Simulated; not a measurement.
CoSn15O32 (cell charge −1, with a compensating background) (cell with a defect)

Input

```
crystal:
  lattice:
    - [4.8265176762, 4.8283676354, 6.4763332752]
    - [4.8265176762, -4.8283676354, -6.4763332752]
    - [-4.8265176762, 4.8283676354, -6.4763332752]
  atoms:
    - { symbol: Co, position: [0.5, 0.875, 0.875], spin: 2.0 }
    - { symbol: Sn, position: [0.5, 0.6277123168, 0.6277123168] }
    - { symbol: Sn, position: [0.5, 0.375, 0.375] }
    - { symbol: Sn, position: [0.5, 0.1222876832, 0.1222876832] }
    - { symbol: Sn, position: [0.0, 0.375, 0.875] }
    - { symbol: Sn, position: [0.0, 0.1249996224, 0.6249996224] }
    - { symbol: Sn, position: [0.0, 0.875, 0.375] }
    - { symbol: Sn, position: [0.0, 0.6250003776, 0.1250003776] }
    - { symbol: Sn, position: [0.0052020038, 0.7522508566, 0.7522511371] }
    - { symbol: Sn, position: [0.0052020038, 0.5029508667, 0.5029511472] }
    - { symbol: Sn, position: [-0.0052020038, 0.2470491333, 0.2470488528] }
    - { symbol: Sn, position: [-0.0052020038, -0.0022508566, -0.0022511371] }
    - { symbol: Sn, position: [0.49999856, 0.24582804, 0.7522609233] }
    - { symbol: Sn, position: [0.49999856, -0.0022623633, 0.50417052] }
    - { symbol: Sn, position: [0.50000144, 0.7522623633, 0.24582948] }
    - { symbol: Sn, position: [0.50000144, 0.50417196, -0.0022609233] }
    - { symbol: O, position: [0.3091647702, 0.9020358648, 0.9020763452] }
    - { symbol: O, position: [0.3091647702, 0.657088425, 0.6571289054] }
    - { symbol: O, position: [0.3054415469, 0.4031499541, 0.4031973472] }
    - { symbol: O, position: [0.3054415469, 0.1522441997, 0.1522915927] }
    - { symbol: O, position: [0.806996256, 0.4023511121, 0.9045843915] }
    - { symbol: O, position: [0.806996256, 0.1524118645, 0.6546451438] }
    - { symbol: O, position: [0.8069956717, 0.9045341189, 0.4023992847] }
    - { symbol: O, position: [0.8069956717, 0.654596387, 0.1524615528] }
    - { symbol: O, position: [0.4999589098, 0.024530407, 0.7254285028] }
    - { symbol: O, position: [0.4999518752, 0.7774413566, 0.469478557] }
    - { symbol: O, position: [0.499954538, 0.5294426776, 0.2205118604] }
    - { symbol: O, position: [0.4999518752, 0.2804733182, 0.9725105186] }
    - { symbol: O, position: [0.9958021485, 0.5256606807, 0.7201414677] }
    - { symbol: O, position: [0.999951939, 0.2778554153, 0.4720964761] }
    - { symbol: O, position: [1.004093256, 0.0298076664, 0.2242855897] }
    - { symbol: O, position: [0.999951939, 0.7778554629, 0.9720965237] }
    - { symbol: O, position: [0.5000410902, 0.725469593, 0.0245714972] }
    - { symbol: O, position: [0.5000481248, 0.4695266818, 0.7774894814] }
    - { symbol: O, position: [0.500045462, 0.2205573224, 0.5294881396] }
    - { symbol: O, position: [0.5000481248, 0.9725586434, 0.280521443] }
    - { symbol: O, position: [0.0041978515, 0.2243393193, 0.0298585323] }
    - { symbol: O, position: [4.8061e-05, 0.9721445371, 0.7779034763] }
    - { symbol: O, position: [-0.004093256, 0.7201923336, 0.5257144103] }
    - { symbol: O, position: [4.8061e-05, 0.4721445847, 0.2779035239] }
    - { symbol: O, position: [0.6908352298, 0.092911575, 0.0928710946] }
    - { symbol: O, position: [0.6908352298, 0.8479641352, 0.8479236548] }
    - { symbol: O, position: [0.6945584531, 0.5977558003, 0.5977084073] }
    - { symbol: O, position: [0.6945584531, 0.3468500459, 0.3468026528] }
    - { symbol: O, position: [0.193003744, 0.5975881355, 0.0953548562] }
    - { symbol: O, position: [0.193003744, 0.3476488879, 0.8454156085] }
    - { symbol: O, position: [0.1930043283, 0.095403613, 0.5975384472] }
    - { symbol: O, position: [0.1930043283, 0.8454658811, 0.3476007153] }
  host:
    lattice:
      - [4.8265176762, 0.0, 0.0]
      - [0.0, 4.8283676354, 0.0]
      - [0.0, 0.0, 3.2381666376]
    atoms:
      - { symbol: Sn, position: [0.5, 0.5, 0.5] }
      - { symbol: Sn, position: [0.0, 0.0, 0.0] }
      - { symbol: O, position: [0.306496248, 0.3066616298, 0.0] }
      - { symbol: O, position: [0.806496248, 0.1933383702, 0.5] }
      - { symbol: O, position: [0.193503752, 0.8066616298, 0.5] }
      - { symbol: O, position: [0.693503752, 0.6933383702, 0.0] }
total_charge: -1
basis:
  ecutwfc: 420
  xc_grid: 2
kpoints:
  mp_grid: { grid: [2, 2, 2], shift: [0.5, 0.5, 0.5] }
hamiltonian:
  xc: pbe
scf:
  occupations: { method: gaussian, width: 0.01 }
output:
  forces: true
  stress: false
  eigenvalues: true
  populations: true
  charged_corrections:
    defect_position: [0.5, 0.875, 0.875]
    epsilon: [[14.0283, 0.0, 0.0], [0.0, 14.0284, 0.0], [0.0, 0.0, 10.8953]]
  write_density: true
  write_potential: true
  elf: true
  volumetric_format: npy
magnetization:
  spin_polarized: true
relax:
  adjacent_minimum: "off"
  f_tol: 0.025
  max_steps: 45
```

Launched as:

```sh
dft run input.yaml --threads 4 --pin off --max-ram 10240MiB --backend cpu --events-out ev --progress --plain --runs-dir out
```

Spin-polarised.

Method: DFT PBE, scalar-relativistic, plane waves, PAW.

The density is the valence pseudo-density of a PAW calculation; it isn't the true density close to the nuclei.

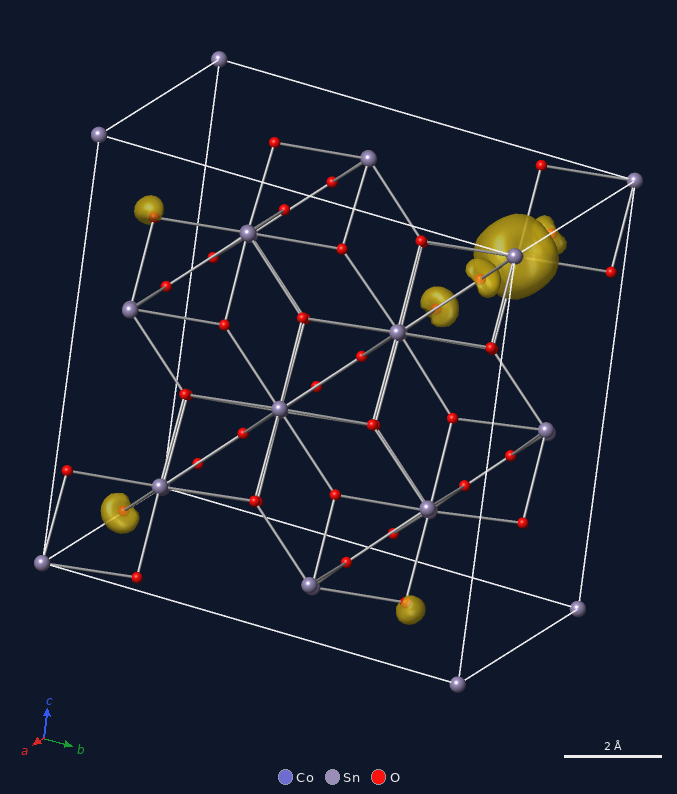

Figure 1. Isosurfaces of the magnetisation density (up minus down) at +0.15 (yellow) and −0.15 e/Å³ (cyan), seen slightly off an axis. Sticks mark near contacts.

Describe the spin distribution.

Answer. The spin density sits on Co: +2.9 μB in one cell of 48 atoms, with smaller moments on other sites: O (up to +0.13 μB): a single local moment. The cell of the calculation (48 atoms) carries 4.0 μB of net spin moment. Only one sign reaches the isovalue.

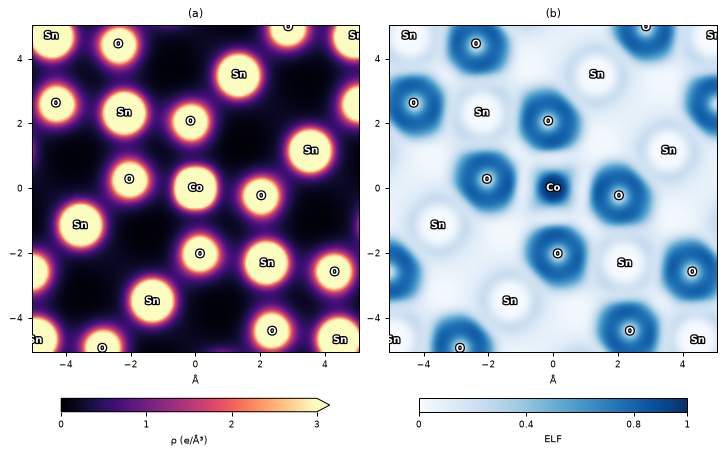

Figure 2. (a) valence electron density; (b) electron localisation function on the (011̄) plane of the calculation cell.

Describe what can be read from this map.

Answer. The plane passes through Co, Sn and O nuclei.
Co–O (2.05 Å): ρ is about 0.52 e/Å³ halfway; the ELF peaks at about 0.85 in the valence shell of O, 0.6 Å from its nucleus, and is about 0.15 at the midpoint (no localised pair shows between them).
Sn–O (2.08 Å): ρ at the midpoint is about 0.65 e/Å³; the ELF peaks at about 0.80 in the valence shell of O, 0.6 Å from its nucleus, and is about 0.25 at the midpoint: no localised pair shows between them.
Sn–O (2.12 Å): the density is about 0.6 e/Å³ at the midpoint; the ELF peaks at about 0.80 in the valence shell of O, 0.6 Å from its nucleus, and is about 0.25 at the midpoint; no localised pair shows between them.
Between the atoms the lowest density in this plane is 0.04 e/Å³.
The features right at Co lie inside the PAW spheres, where the map follows smoothed inner orbitals and isn't to be read closely.

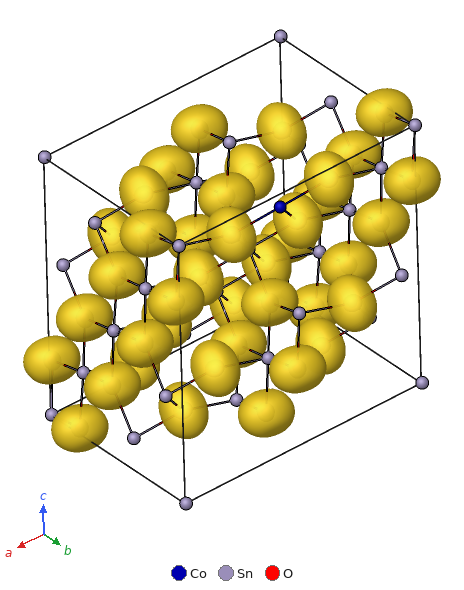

Figure 3. Isosurface of the electron localisation function at 0.65 (yellow), seen at an oblique angle. Only the valence region is drawn (cores and ρ < 0.01 e/Å³ removed). Sticks mark near contacts.

Describe the localisation domains.

Answer. At this value the surface marks out 32 regions wrapped around O (the valence shell of each), counted in one cell of 48 atoms. Regions shared between cells count once.


Co–O (2.04 Å): the ELF peaks at about 0.85 in the valence shell of O, 0.6 Å from its nucleus, and is about 0.20 at the midpoint: no shared electron pair shows on this line.

Does the calculation give a band gap?

Answer. It is gapped, with a Kohn–Sham gap of 0.46 eV on the k-point mesh (the band edges may lie off the mesh, which would make the gap smaller).

Run time: a run of the PBE relaxation behind this (48 atoms in its input) took 2.4 min of wall time on 4 threads of Arm Neoverse V1, with a peak memory of 3.2 GiB. The machine was shared with other jobs. The program was a development build.
